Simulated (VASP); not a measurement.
# Shielding tensors and field gradients of SrO

Aim: NMR shielding tensors and field gradients of SrO. The cell is of the rock-salt type, one of the forms listed for this formula. The start is a cell from a database of measured crystal structures.

Calculated with VASP 6.6.1; PBE; plane waves and PAW (Sr_sv, O), in the first sound run; inputs show where later runs differ.

The database entry behind the starting cell differs from later determinations by our own check (about 0.5 % short), so it need not match the best structure at ambient conditions.

## (1) Set-up

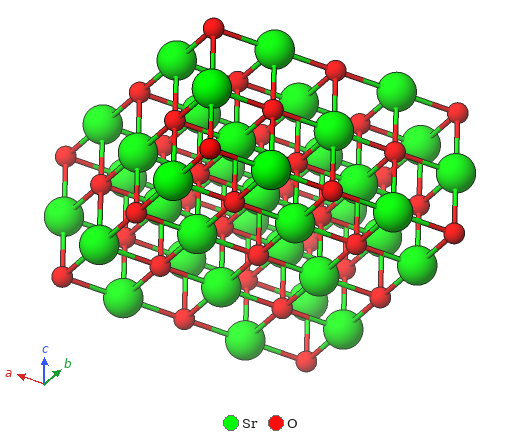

The starting structure, seen from a free direction (strontium green, oxygen red). 2×2×1 cells are drawn. This picture shows the conventional cell, with its axes. Some periodic images of atoms are drawn too.

Structure file:

```
Sr O
1.0
     0.00000    2.56630    2.56630
     2.56630    0.00000    2.56630
     2.56630    2.56630    0.00000
Sr O
1 1
Direct
  0.50000 0.50000 0.50000
  0.00000 0.00000 0.00000
```

## (2) Ground state

A ground-state run shows first whether the cell has a gap, which the response steps need; its size sets how fine their mesh has to be.

File INCAR:

```
SYSTEM = SrO
PREC = Accurate
ENCUT = 520
EDIFF = 1E-07
NELM = 100
ISMEAR = 0
SIGMA = 0.01
LREAL = .FALSE.
ALGO = Normal
GGA = PE
NBANDS = 14
LORBIT = 11
LWAVE = .FALSE.
LCHARG = .FALSE.
KPAR = 4
```

File POSCAR:

```
SrO
1.0
    0.0000000000      2.5663000000      2.5663000000
    2.5663000000      0.0000000000      2.5663000000
    2.5663000000      2.5663000000      0.0000000000
Sr O
1 1
Direct
    0.5000000000      0.5000000000      0.5000000000
    0.0000000000      0.0000000000      0.0000000000
```

File KPOINTS:

```
Automatic mesh
0
Gamma
6 6 6
0 0 0
```

Potentials, in the order of the species: Sr_sv and O (PBE family, release 64).

On the command line:

```
$ mpirun -np 4 vasp_std
```

Output:

```text
[banner, memory and clock lines left out]
running    4 mpi-ranks, on    1 nodes
 distrk:  each k-point on    1 cores,    4 groups
 distr:  one band on    1 cores,    1 groups

 POSCAR found type information on POSCAR SrO
 POSCAR found :  2 types and       2 ions
 LDA part: xc-table for (Slater+PW92), standard interpolation
 POSCAR, INCAR and KPOINTS ok, starting setup
 FFT: planning ... GRIDC
 FFT: planning ... GRID_SOFT
 FFT: planning ... GRID
 WAVECAR not read
 entering main loop
       N       E                     dE             d eps       ncg     rms          rms(c)
DAV:   1     0.646390334080E+02    0.64639E+02   -0.80634E+03   448   0.109E+03
DAV:   2    -0.105913298862E+02   -0.75230E+02   -0.69072E+02   634   0.223E+02
DAV:   3    -0.141794072669E+02   -0.35881E+01   -0.35714E+01   640   0.438E+01
DAV:   4    -0.142402223499E+02   -0.60815E-01   -0.60804E-01   544   0.449E+00
DAV:   5    -0.142412882957E+02   -0.10659E-02   -0.10659E-02   604   0.412E-01    0.166E+01
DAV:   6    -0.121749547513E+02    0.20663E+01   -0.72893E+00   460   0.209E+01    0.198E+01
DAV:   7    -0.120452947624E+02    0.12966E+00   -0.35472E-01   512   0.525E+00    0.114E+01
DAV:   8    -0.120344333843E+02    0.10861E-01   -0.11832E-01   532   0.357E+00    0.668E-01
DAV:   9    -0.120362969165E+02   -0.18635E-02   -0.61646E-03   634   0.528E-01    0.237E-01
DAV:  10    -0.120367437261E+02   -0.44681E-03   -0.44262E-04   484   0.212E-01    0.112E-01
DAV:  11    -0.120369006341E+02   -0.15691E-03   -0.15905E-04   484   0.975E-02    0.383E-02
DAV:  12    -0.120369172047E+02   -0.16571E-04   -0.30912E-05   478   0.429E-02    0.400E-02
DAV:  13    -0.120369178876E+02   -0.68289E-06   -0.22778E-06   514   0.134E-02    0.275E-03
DAV:  14    -0.120369176930E+02    0.19463E-06   -0.14792E-07   504   0.300E-03    0.194E-03
DAV:  15    -0.120369176588E+02    0.34249E-07   -0.19816E-08   278   0.114E-03
   1 F= -.12036918E+02 E0= -.12036918E+02  d E =-.531063E-13
```

Wall time 4.4 s (4 MPI ranks of AMD EPYC 7R43, shared host); peak memory 0.5 GiB.

Lines that name or quote the potential files are left out of all logs, and their timing lines are given in words.

Parts of OUTCAR (step 2):

```text
ion  position               nearest neighbor table
   1  0.500  0.500  0.500-   2 2.57   2 2.57   2 2.57   2 2.57   2 2.57   2 2.57
   2  0.000  0.000  0.000-   1 2.57   1 2.57   1 2.57   1 2.57   1 2.57   1 2.57

  LATTYP: Found a face centered cubic cell.
 ALAT       =     5.1326000000

 Subroutine GETGRP returns: Found 48 space group operations
 (whereof 48 operations were pure point group operations)

The static configuration has the point symmetry O_h .

 Found     16 irreducible k-points:

   k-points           NKPTS =     16   k-points in BZ     NKDIM =     16   number of bands    NBANDS=     14

   dimension x,y,z NGX =    28 NGY =   28 NGZ =   28
   dimension x,y,z NGXF=    56 NGYF=   56 NGZF=   56

   ENCUT  =  520.0 eV  38.22 Ry    6.18 a.u.   6.75  6.75  6.75*2*pi/ulx,y,z

   NELECT =      16.0000    total number of electrons

 k-points in reciprocal lattice and weights: Automatic mesh
   0.00000000  0.00000000  0.00000000       0.005
   0.16666667  0.00000000  0.00000000       0.037
   0.33333333  0.00000000  0.00000000       0.037
   0.50000000  0.00000000  0.00000000       0.019
   0.16666667  0.16666667  0.00000000       0.028
   0.33333333  0.16666667  0.00000000       0.111
   0.50000000  0.16666667  0.00000000       0.111
  -0.33333333  0.16666667  0.00000000       0.111
  -0.16666667  0.16666667  0.00000000       0.056
[...]
-0.33333333  0.33333333  0.16666667       0.111
  -0.33333333  0.50000000  0.16666667       0.056

 average (electrostatic) potential at core
       1 -36.4297       2 -70.7007

 E-fermi :   1.7358

 k-point     1 :       0.0000    0.0000    0.0000
  band No.  band energies     occupation
    ...
      4     -12.3126      2.00000
      5     -12.3126      2.00000
      6       1.6898      2.00000
      7       1.6898      2.00000
      8       1.6898      2.00000
      9       5.7122      0.00000
     10       7.9120      0.00000
     11       7.9120      0.00000
     12       7.9120      0.00000
     13      10.0921      0.00000
    ...

 k-point     2 :       0.1667    0.0000    0.0000
  band No.  band energies     occupation
    ...
      4     -12.3336      2.00000
      5     -11.8349      2.00000
      6       0.9656      2.00000
      7       1.3580      2.00000
      8       1.3580      2.00000
      9       6.8661      0.00000
     10       7.7141      0.00000
     11       8.4492      0.00000
     12       8.4492      0.00000
     13      10.7958      0.00000
    ...

 k-point     3 :       0.3333    0.0000    0.0000
  band No.  band energies     occupation
    ...
      4     -12.3749      2.00000
      5     -11.3118      2.00000
      6      -0.0675      2.00000
      7       0.7908      2.00000
      8       0.7908      2.00000
      9       7.9003      0.00000
     10       9.0164      0.00000
     11       9.7505      0.00000
     12       9.7505      0.00000
     13      12.3731      0.00000
    ...

  Total        0.8275135      0.8275135      0.8275135      0.0000000     -0.0000000      0.0000000
  in kB       39.2223324     39.2223324     39.2223324      0.0000000     -0.0000000      0.0000000
  external PRESSURE =      39.2223324 kB  Pullay stress =       0.0000000 kB

  energy-cutoff  :      520.00
  volume of cell :       33.80
      direct lattice vectors                 reciprocal lattice vectors
     0.000000000  2.566300000  2.566300000    -0.194833028  0.194833028  0.194833028
     2.566300000  0.000000000  2.566300000     0.194833028 -0.194833028  0.194833028
     2.566300000  2.566300000  0.000000000     0.194833028  0.194833028 -0.194833028

 POSITION                                       TOTAL-FORCE (eV/Angst)
 -----------------------------------------------------------------------------------
      2.56630      2.56630      2.56630         0.000000      0.000000     -0.000000
      0.00000      0.00000      0.00000         0.000000     -0.000000      0.000000
 -----------------------------------------------------------------------------------
    total drift:                                0.000000      0.000000      0.000000

  FREE ENERGIE OF THE ION-ELECTRON SYSTEM (eV)
  ---------------------------------------------------
  free  energy   TOTEN  =       -12.0369176588 eV

  energy  without entropy=      -12.0369176588  energy(sigma->0) =      -12.03691766

 total charge
# of ion       s       p       d       tot
------------------------------------------
    1        2.017   5.816   0.261   8.094
    2        1.552   3.426   0.000   4.978
--------------------------------------------------
tot          3.570   9.242   0.261  13.072

[... 3 further parts left out ...]
```

The gap is read on the k-mesh alone, so it is an upper bound where the band edges lie off the mesh.

A gap read on the k-mesh alone can miss the band edges.

Numbers from this step:

| Quantity | Value |
| --- | --- |
| free energy (TOTEN) | -12.04 eV |
| Fermi energy | 1.736 eV |
| pressure | 3.922 GPa |
| gap on the k-mesh | 3.261 eV |
| least direct gap on the k-mesh | 3.346 eV |

The cell has a gap of 3.26 eV on this mesh and a pressure of +3.9 GPa, which holds the misfit of the given cell and coordinates with this functional, and any error of cutoff, mesh and data sets. Spin-orbit coupling is left out, which can shift or reorder these edges.

(Part 1 of 3 ends here.)

[Lines on the potential files, build, host, timing and source positions are cut from VASP's logs without a mark.]

[Logs are printed without paths, hosts, clocks, repeated set-up lines and the standing remarks that a program may print on its own settings, such as how far it seeks lower states.]

[Hosts, paths, dates, database ids (printed as entryN), source tags and the programs' standing remarks are cut or masked in the printed files.]
